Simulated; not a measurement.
**Lattice dynamics of InTe (Fm-3m)**

Task: relax InTe (Fm-3m), then find its harmonic phonons.

Program: an electronic-structure code. Level of theory: DFT PBEsol, scalar-relativistic, plane waves, PAW; PAW set soft_1. Results are calculated unless marked as measured.

## (1) The structure

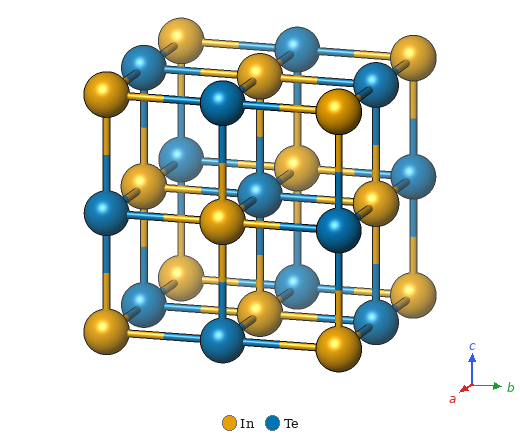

The starting structure, seen slightly off an axis (indium orange, tellurium blue). This picture shows the conventional cell, with its axes. Some periodic images of atoms are drawn too.

## (2) Relaxation

Harmonic phonons are second derivatives at a point where the forces vanish, and they are wanted at zero stress, so atoms and cell are relaxed first.

Input file input.yaml:

```yaml
crystal:
  lattice:
    - [0.0, 3.08, 3.08]
    - [3.08, 0.0, 3.08]
    - [3.08, 3.08, 0.0]
  atoms:
    - { symbol: In, position: [0.0, 0.0, 0.0] }
    - { symbol: Te, position: [0.5, 0.5, 0.5] }
kpoints:
  mp_grid: { grid: [12, 12, 12] }
hamiltonian:
  xc: pbesol
  pseudopotentials: { kind: paw, paw: { folder: soft_1 }, xc_functional: pbe }
scf:
  occupations: { method: gaussian, width: 0.1 }
output:
  forces: true
  stress: true
  eigenvalues: true
relax:
  adjacent_minimum: "off"
  f_tol: 0.005
  max_steps: 80
  cell: { stress_tol: 0.05 }
```

Started as:

```
$ dft run input.yaml --threads 4 --pin off --max-ram 10240MiB --backend cpu --events-out ev --progress --plain --runs-dir out
```

Numbers of over 12 decimals in the logs are rounded to 6 here.

The program printed:

```text
Engine: dft, x86_64-unknown-linux-gnu
Pseudopotentials: kind: paw
Pseudopotential: In, paw, valence charge 13, recommended cutoff 420 eV (normal), soft_1/In.paw
Pseudopotential: Te, paw, valence charge 16, recommended cutoff 420 eV (normal), soft_1/Te.paw
Functional definition: PBEsol
  exchange = pbesol_x
  correlation = pbesol_c
Crystal: 2 atoms, lattice volume = 58.436 Å³
Basis set: ecut = 420 eV, 1139 PW (Γ), exchange–correlation on 60×60×60 points (8 copies of the dense FFT grid, shifted against one another)
Bands: 19, of which v1, the nominal top of the filled ones, is band 15 counted from 1 (14 counted from 0)
Symmetry: 48 space group operations
Space group: Fm-3m (ITA 225), of the structure as read, at distance tolerance 3.9e-5 Å
k-points: 72 of 1728
Non-local potential: In, projectors of the file, l = 0: 2, l = 1: 2, l = 2: 2, l = 3: 1
Non-local potential: Te, projectors of the file, l = 0: 2, l = 1: 2, l = 2: 2, l = 3: 1
PAW form: soft (Blöchl's): semilocal exchange-correlation on the pseudo side does not see the compensation charge
PAW frozen core: In, regenerated for the run's functional, and the local potential with it (the file was generated under x = pbe(κ = 0.804, μ = 0.219515), c = pbe(β = 0.066725))
PAW frozen core: Te, regenerated for the run's functional, and the local potential with it (the file was generated under x = pbe(κ = 0.804, μ = 0.219515), c = pbe(β = 0.066725))
PAW one-centre angular grid: In, 590 points (default); XC on 64 Gauss nodes
PAW one-centre angular grid: Te, 590 points (default); XC on 64 Gauss nodes
Initial density: superposition of atomic densities (chi_scale 0.1, normalization cell, long waves kept (reshape's long-wave potential 0.00 eV rms))
Initial wavefunctions: pseudopotential atomic-orbital guess
Functional: x = pbesol(κ = 0.804, μ = 0.123457), c = pbesol(β = 0.046)
SCF iter   1: F=—  HF=-12427.681407 eV  |F-HF|=—  |Δ(HF+E_count)|=         —  Δρ=1.56e-2  dr2=1.17e-1  ethr=3.10e-3  ⟨swp⟩=7.0  Hψ=7727  notcnv=0
preconditioner: auto → Kerker (q_TF=auto, 2.428 Å⁻¹)  [metal: Δε(μ)=0.139 eV  Ē_g=14.347 eV  σ=0.100 eV  W_gap=0.48  n_scr=14 (ndim 8)  ℏωp=21.2 eV  f_vac=0.000  D(μ)=0.75/eV (n_scr^D=0)]
SCF iter   2: F=—  HF=-12427.655990 eV  |F-HF|=—  |Δ(HF+E_count)|=   2.54e-2  Δρ=9.08e-3  dr2=3.80e-2  ethr=4.02e-4  ⟨swp⟩=2.0  Hψ=2265  notcnv=0  defer=21
SCF iter   3: F=—  HF=-12427.650901 eV  |F-HF|=—  |Δ(HF+E_count)|=   5.09e-3  Δρ=1.70e-3  dr2=1.74e-3  ethr=1.31e-4  ⟨swp⟩=3.0  Hψ=2656  notcnv=0  defer=21
SCF iter   4: F=—  HF=-12427.651187 eV  |F-HF|=—  |Δ(HF+E_count)|=   2.86e-4  Δρ=6.03e-4  dr2=3.13e-4  ethr=5.98e-6  ⟨swp⟩=2.0  Hψ=1947  notcnv=0  defer=21
SCF iter   5: F=—  HF=-12427.651255 eV  |F-HF|=—  |Δ(HF+E_count)|=   6.76e-5  Δρ=1.97e-4  dr2=3.87e-5  ethr=1.08e-6  ⟨swp⟩=2.0  Hψ=1985  notcnv=0  defer=21
SCF iter   6: F=—  HF=-12427.651271 eV  |F-HF|=—  |Δ(HF+E_count)|=   1.61e-5  Δρ=6.20e-5  dr2=3.53e-6  ethr=1.33e-7  ⟨swp⟩=2.0  Hψ=2045  notcnv=0  defer=21
SCF iter   7: F=—  HF=-12427.651272 eV  |F-HF|=—  |Δ(HF+E_count)|=   1.30e-6  Δρ=1.60e-5  dr2=2.14e-7  ethr=1.22e-8  ⟨swp⟩=2.0  Hψ=2378  notcnv=0  defer=21
SCF iter   8: F=-12427.651272 eV  HF=-12427.651272 eV  |F-HF|=4.21e-9  |Δ(HF+E_count)|=   2.95e-8  Δρ=2.83e-6  dr2=2.95e-9  ethr=3.45e-10  ⟨swp⟩=8.2  Hψ=7354  notcnv=0
SCF 1 converged in 8 iterations: F = -12427.651272 eV  dr2 = 2.95e-9
  greatest PAW one-centre occupation: 0.998 electrons in one spin orbital (limit 2), on the Te atom at site 1 (counted from 0), in its partial waves of l = 2
relax step   1: F+E_penalty+E_count = -12427.65127234 eV  Δ(F+E_penalty+E_count) = +0.000e0 eV  max|allowed force component| = 2.058e-29 eV/Å  Δτ_max = 0.0000 Å  P = -0.055 GPa  Ω = 58.436 Å³  (8 SCF iters, dr2 threshold 1.00e-7 eV, accepted)
Crystal: 2 atoms, lattice volume = 58.345 Å³
Initial density: handed on by an earlier stage of this run
Initial wavefunctions: those handed on with the density
iter 1 solved again at ethr=6.54e-9 eV; its pass at ethr=3.10e-3 eV (dr2=1.90e-6 eV) is discarded
SCF iter   1: F=—  HF=-12427.651296 eV  |F-HF|=—  |Δ(HF+E_count)|=         —  Δρ=2.96e-5  dr2=6.12e-7  ethr=6.54e-9  ⟨swp⟩=3.2  Hψ=9207  notcnv=0
preconditioner: auto → Kerker (q_TF=auto, 2.428 Å⁻¹)  [metal: Δε(μ)=0.018 eV  Ē_g=14.302 eV  σ=0.100 eV  W_gap=0.10  n_scr=14 (ndim 8)  ℏωp=21.2 eV  f_vac=0.004  D(μ)=0.79/eV (n_scr^D=0)]
SCF iter   2: F=—  HF=-12427.651297 eV  |F-HF|=—  |Δ(HF+E_count)|=   1.23e-6  Δρ=1.95e-5  dr2=2.74e-7  ethr=2.11e-9  ⟨swp⟩=1.0  Hψ=1368  notcnv=0
SCF iter   3: F=—  HF=-12427.651297 eV  |F-HF|=—  |Δ(HF+E_count)|=   1.20e-8  Δρ=4.31e-6  dr2=2.07e-8  ethr=9.43e-10  ⟨swp⟩=2.0  Hψ=1535  notcnv=0
SCF iter   4: F=-12427.651297 eV  HF=-12427.651297 eV  |F-HF|=3.06e-10  |Δ(HF+E_count)|=   3.28e-9  Δρ=1.48e-6  dr2=2.41e-9  ethr=2.59e-11  ⟨swp⟩=5.7  Hψ=5614  notcnv=0
SCF 2 converged in 4 iterations: F = -12427.651297 eV  dr2 = 2.41e-9
relax step   2: F+E_penalty+E_count = -12427.65129696 eV  Δ(F+E_penalty+E_count) = -2.462e-5 eV  max|allowed force component| = 7.231e-30 eV/Å  Δτ_max = 0.0000 Å  P = +0.021 GPa  Ω = 58.345 Å³  energy of the carried Pulay correction = +1.491e-5 eV  (4 SCF iters, dr2 threshold 7.50e-9 eV, accepted)
Initial wavefunctions: pseudopotential atomic-orbital guess (no wavefunctions were taken with the density)
iter 1 solved again at ethr=4.62e-7 eV; its pass at ethr=3.10e-3 eV (dr2=1.34e-4 eV) is discarded
SCF iter   1: F=—  HF=-12427.651281 eV  |F-HF|=—  |Δ(HF+E_count)|=         —  Δρ=2.24e-6  dr2=2.48e-9  ethr=4.62e-7  ⟨swp⟩=3.0  Hψ=11551  notcnv=0
eigensolver tolerance schedule: the retry pair's looser diagonalisation over-reported the residual by 53923.56 of it (diagonalisation noise at an unbounded share of the residual, at the tolerance the schedule requests for it); recorded, not acted on — ethr = c·dr2/N_el stays at c = 1.0e-1
SCF iter   2: F=—  HF=-12427.651280 eV  |F-HF|=—  |Δ(HF+E_count)|=   1.08e-6  Δρ=1.71e-6  dr2=1.68e-9  ethr=8.56e-12  ⟨swp⟩=3.4  Hψ=3551  notcnv=0
SCF iter   3: F=—  HF=-12427.651280 eV  |F-HF|=—  |Δ(HF+E_count)|=  2.00e-11  Δρ=7.60e-7  dr2=4.71e-10  ethr=5.81e-12  ⟨swp⟩=2.2  Hψ=2312  notcnv=0
SCF iter   4: F=—  HF=-12427.651280 eV  |F-HF|=—  |Δ(HF+E_count)|=  4.13e-10  Δρ=7.28e-7  dr2=1.64e-10  ethr=1.62e-12  ⟨swp⟩=2.8  Hψ=2244  notcnv=0
SCF iter   5: F=—  HF=-12427.651280 eV  |F-HF|=—  |Δ(HF+E_count)|=  1.15e-10  Δρ=2.33e-7  dr2=1.32e-11  ethr=1.00e-12  ⟨swp⟩=5.8  Hψ=7877  notcnv=0
SCF iter   6: F=-12427.651280 eV  HF=-12427.651280 eV  |F-HF|=0.00e0  |Δ(HF+E_count)|=  1.09e-11  Δρ=9.71e-8  dr2=2.50e-12  ethr=1.00e-12  ⟨swp⟩=5.0  Hψ=5399  notcnv=0
SCF 3 converged in 6 iterations: F = -12427.651280 eV  dr2 = 2.50e-12
relax step   3: F+E_penalty+E_count = -12427.65128021 eV  Δ(F+E_penalty+E_count) = +1.676e-5 eV  max|allowed force component| = 7.445e-30 eV/Å  Δτ_max = 0.0000 Å  P = +0.021 GPa  Ω = 58.345 Å³  stress off target by 2.07e-2 GPa  SCF on the basis re-selected at this cell (its energy is not comparable with the rows above)  (6 SCF iters)
basis re-selected at this cell: Δ(F+E_penalty+E_count) = +1.676e-5 eV, ΔP = -0.000 GPa vs the last step (what re-selecting the basis moved, of the pressure what is left beyond the Pulay correction that the steps carried, after the strain that the cell walked since its last selection, with what the two solves' SCF thresholds leave and, on support functions, any second-order correction that the steps lacked; it is no m [...]
SCF converged after 6 iterations
Free energy (F): -12427.651280 eV
Harris-Foulkes:  -12427.651280 eV  (|F-HF|=0.00e0)
Internal energy: -12427.647334 eV  (E = F + TS)
E sigma→0 (E₀):  -12427.649307 eV
Entropy (-TS):   -0.003946 eV (-1.973 meV/atom)
Fermi energy:    9.753787 eV
--- Per-component energies (eV) ---
  E_band       = -278.761409
  E_kinetic    = 390.037191
  E_local      = -2622.581821  (includes V_loc(G=0)·N_el)
  E_nonlocal   = 396.855114
  E_hartree    = 1210.018560
  E_xc         = -264.009428
  E_vxc        = -192.438966  (∫ρ·V_xc dr)
  E_paw        = -8729.775147  (= ΣΔE_a)
  E_vpaw       = -670.670333  (= ΣTr[D̂ρ^β])
  E_aug_tail   = 0.000211  (compensation charges beyond the density's cutoff)
  E_ewald      = -2808.802728
  E_core_change = 0.610715  (= ΣΔE_core)
  E_smearing   = -0.003946  (= −TS)
  E_closure    = 0.000000  (closes the sum)
  Σ components = -12427.651280   (vs F -12427.651280, Δ=0.00e0)
--- Forces (eV/Å), atoms counted from 1 ---
  atom   1  In    -0.00000000    -0.00000000     0.00000000
  atom   2  Te     0.00000000    -0.00000000     0.00000000
  max |Σ_I F_I| component: 1.46e-29 eV/Å
--- Stress (GPa, compression-positive) ---
        0.020731       0.000000      -0.000000
       -0.000000       0.020731       0.000000
       -0.000000       0.000000       0.020731
  P = ⅓ Tr σ = 0.0207 GPa (0.207 kbar)
--- Band table (eV; the first three rows and the last of 72) ---
  k-point 0: bands = [... 11 lower, 7.5348, 8.1678, 8.1678, 8.1678, 15.0953, 15.0953, 15.0953, 15.3353]
  k-point 1: bands = [... 11 lower, 6.6855, 8.1765, 8.1765, 8.9358, 14.4525, 14.5967, 14.5967, 15.4310]
  k-point 2: bands = [... 11 lower, 5.5850, 8.2050, 8.2050, 9.7742, 13.6378, 13.7633, 13.7633, 15.4287]
  k-point 71: bands = [... 11 lower, 4.2769, 5.3295, 5.3295, 10.1317, 12.3522, 15.0578, 15.0578, 17.9278]
--- Relaxed structure (2 steps of the walk, 2 accepted, 1 SCFs on fresh bases) ---
  F+E_penalty+E_count = -12427.65128021 eV   max|allowed force component| = 7.445e-30 eV/Å   (the final SCF, on the basis selected at the relaxed cell)
  cell:  # Å, volume = 58.3450 Å³
    - [0, 3.078397, 3.078397]
    - [3.078397, 0, 3.078397]
    - [3.078397, 3.078397, 0]
  atoms:
    - { symbol: In, position: [0, 0, 0] }
    - { symbol: Te, position: [0.5, 0.5, 0.5] }
```

The job ended after 2.9 s (4 threads of Intel Xeon Platinum 8488C (Sapphire Rapids), shared host; peak memory 0.47 GiB).

Little changed from the start: no atom moved by 0.005 Å and no cell edge by 0.1 %.

This step gave:

| Property | Result |
| --- | --- |
| pressure | 0.02073 GPa |
| volume per atom | 29.17 Å³ |
| gap on the k-mesh | 0 eV |

In this step the volume went from 29.22 to 29.17 Å³/atom.

## (3) Tight relaxation

Phonons need a cell at rest on their own settings, so the relaxation is repeated with tight tolerances on forces and stress on the k mesh and occupations of the first response run.

input.yaml, the sections that differ from step 2:

```yaml
crystal:
  lattice:
    - [0.0, 3.0783970598, 3.0783970598]
    - [3.0783970598, 0.0, 3.0783970598]
    - [3.0783970598, 3.0783970598, 0.0]
  atoms:
    - { symbol: In, position: [0.0, 0.0, 0.0] }
    - { symbol: Te, position: [0.5, 0.5, 0.5] }
scf:
  occupations: { method: methfessel_paxton, width: 0.2 }
relax:
  adjacent_minimum: "off"
  f_tol: 0.001
  max_steps: 60
  cell: { stress_tol: 0.01 }
# kpoints, hamiltonian, output: as in step 2
```

The program printed:

```text
[...]
Crystal: 2 atoms, lattice volume = 58.345 Å³
Basis set: ecut = 420 eV, 1139 PW (Γ), exchange–correlation on 60×60×60 points (8 copies of the dense FFT grid, shifted against one another)
Bands: 19, of which v1, the nominal top of the filled ones, is band 15 counted from 1 (14 counted from 0)
Symmetry: 48 space group operations
[...]
k-points: 72 of 1728
[...]
k-point 71: bands = [... 11 lower, 4.2770, 5.3294, 5.3294, 10.1316, 12.3522, 15.0578, 15.0578, 17.9278]
--- Relaxed structure (1 steps of the walk, 1 accepted, 1 SCFs on fresh bases) ---
[...]
cell:  # Å, volume = 58.3450 Å³
    - [0.0, 3.0783970598, 3.0783970598]
    - [3.0783970598, 0.0, 3.0783970598]
    - [3.0783970598, 3.0783970598, 0.0]
  atoms:
    - { symbol: In, position: [0.0, 0.0, 0.0] }
    - { symbol: Te, position: [0.500000, 0.500000, 0.500000] }
[key lines of the parts left out:]
SCF converged after 5 iterations
Free energy (F): -12427.649108 eV
Fermi energy:    9.755181 eV
P = ⅓ Tr σ = 0.0081 GPa (0.081 kbar)
```

It took 2.1 s on 4 threads; peak memory 0.47 GiB; 7 s of CPU time.

Little changed from the start: no atom moved by 0.005 Å and no cell edge by 0.1 %.

Numbers from this step:

```yaml
pressure: 0.008055 GPa
```

The forces vanish by symmetry and the pressure is 0.008 GPa, within the tolerances set. The cell now holds 29.17 Å³/atom.

## (4) Zone-centre response

The zone centre comes first: it holds the modes that light can see, as far as symmetry allows. No field response is asked, since the mesh shows no gap.

Changes to input.yaml since step 3:

```diff
@@ -16,9 +16,4 @@
 output:
-  forces: true
-  stress: true
   eigenvalues: true
-relax:
-  adjacent_minimum: "off"
-  f_tol: 0.001
-  max_steps: 60
-  cell: { stress_tol: 0.01 }
+phonons:
+  method: dfpt
```

The program printed:

```text
[...]
Crystal: 2 atoms, lattice volume = 58.345 Å³
Basis set: ecut = 420 eV, 1139 PW (Γ), exchange–correlation on 60×60×60 points (8 copies of the dense FFT grid, shifted against one another)
Bands: 19, of which v1, the nominal top of the filled ones, is band 15 counted from 1 (14 counted from 0)
Symmetry: 48 space group operations
k-points: 163 of 1728 (irreducible under 8 space group operations, time reversal used)
[...]
SCF iter   1: F=—  HF=-12427.679247 eV  |F-HF|=—  |Δ(HF+E_count)|=         —  Δρ=1.56e-2  dr2=1.17e-1  ethr=3.10e-3  ⟨swp⟩=6.7  Hψ=16960  notcnv=0
[...]
SCF iter  10: F=-12427.649108 eV  HF=-12427.649108 eV  |F-HF|=0.00e0  |Δ(HF+E_count)|=  4.37e-11  S|Δr|=    0.00e0  Δρ=1.14e-7  dr2=7.63e-12  ethr=1.00e-12  ⟨swp⟩=5.5  Hψ=17531  notcnv=0
SCF 1 converged in 10 iterations: F = -12427.649108 eV  dr2 = 7.63e-12
[...]
DFPT response loops at Γ: preconditioner auto → Kerker (q_TF=auto, 2.428 Å⁻¹) (partly filled bands, converged f_vac=0.004); β = 1.00, the filter's whole step (`scf.mixing.beta` (0.50) is not read by the response loops under this deck's `scf.mixing.preconditioner`; to damp them name `kerker` or `kerker_dos`, under which they read `scf.mixing.beta`, and type it under 1.00, their step now; both keys bind the ground state too); Broyden in place of MSR1
SCF converged after 10 iterations
[...]
Free energy (F): -12427.649108 eV
[...]
Internal energy: -12427.650268 eV  (E = F + TS)
E sigma→0 (E₀):  -12427.649398 eV
Entropy (-TS):   0.001161 eV (0.580 meV/atom)
Fermi energy:    9.755181 eV
[...]
--- Band table (eV; the first three rows and the last of 163) ---
  k-point 0: bands = [... 11 lower, 7.5348, 8.1676, 8.1676, 8.1676, 15.0954, 15.0954, 15.0954, 15.3353]
  k-point 1: bands = [... 11 lower, 6.6854, 8.1762, 8.1762, 8.9357, 14.4525, 14.5967, 14.5967, 15.4310]
  k-point 2: bands = [... 11 lower, 5.5849, 8.2048, 8.2048, 9.7741, 13.6379, 13.7634, 13.7634, 15.4288]
  k-point 162: bands = [... 11 lower, 4.2770, 5.3294, 5.3294, 10.1316, 12.3522, 15.0578, 15.0578, 17.9278]
--- Phonons (Γ-DFPT): 2 representative perturbations + reference, on 163 of 1728 k-points (Σ response iterations 6) ---
  k mesh reduced under 8 symmetry operations, with k and −k counted as one. Each operation leaves every solved perturbation unchanged. A smaller set is not used because it would not reduce the number of displacements times k-points to solve
  ASR residual: 8.032e-5 → 0.000e0 eV/Å²; symmetrization residual: 1.222e-5 eV/Å²
  ASR residual per site (eV/Å²): 8.03e-5 3.82e-5
  Γ frequencies (cm⁻¹): 0.00 0.00 0.00 91.42 91.42 91.42
  non-analytic LO–TO correction: not included (Born effective charges unavailable; polar crystals: no LO–TO splitting at Γ)
```

Wall time 9.9 s (4 threads); peak memory 0.85 GiB; 36 s of CPU time.

This step gave:

* sum-rule residual before enforcement: 8.03e-5 eV/Å²
* point group: m-3m
* highest optical mode at the zone centre (no LO-TO term): 91.42 cm⁻¹
* lowest optical zone-centre mode: 91.42 cm⁻¹

Patterns of degenerate modes are one choice out of their space. The modes at Γ (shares of kinetic energy by element, %):

```csv
mode,frequency (cm⁻¹),symmetry,In %,Te %
1,0.0,acoustic,47,53
2,0.0,acoustic,47,53
3,0.0,acoustic,47,53
4,91.4,T1u,53,47
5,91.4,T1u,53,47
6,91.4,T1u,53,47
```

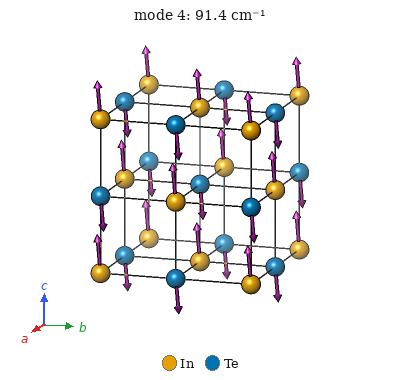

Displacement patterns of mode 4 at Γ; arrows are exaggerated. Some periodic images of atoms are drawn too.

Before it was imposed, the acoustic sum rule was missed by 8.0e-5 eV/Å². Small misses are needed for a sound result but don't prove that mesh and cutoff are converged. The lowest optical mode is real, 91.4 cm⁻¹.

[end of part 1 of 2]

[Logs are printed without paths, hosts, clocks, repeated set-up lines and the standing remarks that a program may print on its own settings, such as how far it seeks lower states.]

[Hosts, paths, dates, database ids (printed as entryN), source tags and the programs' standing remarks are cut or masked in the printed files.]
